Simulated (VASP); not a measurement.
# Electron bands of MgTe, by element

MgTe in the hexagonal space group P6₃mc; a = 4.520 Å and c = 7.330 Å. Computed with LDA and spin–orbit coupling in VASP (a plane-wave cutoff of 350 eV and 6 × 6 × 4 k-points). The size of the dots shows how much of each state lies on each element, as shares of the weight projected on atoms.

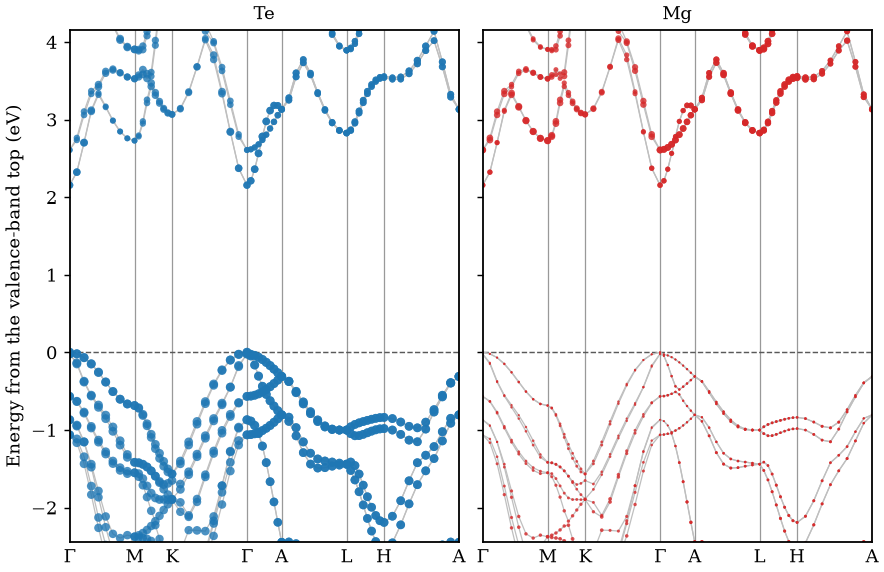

At the valence-band top, at Γ, 95 % of the weight lies on Te and 5 % on Mg. At the conduction-band bottom, at Γ, 64 % of the weight lies on Te and 36 % on Mg. Both band edges lie at Γ on this path. The smallest gap on the path, 2.15 eV, is a vertical one to within 0.01 eV. LDA as a rule gives too small a gap, so the measured one is probably larger.

The run (VASP, SCF and bands, LDA, spin-orbit, MgTe, 4 atoms, k-mesh 6×6×4, cutoff 350 eV) took 42 s on 8 MPI ranks of Intel Xeon Platinum 8488C (Sapphire Rapids), shared host.
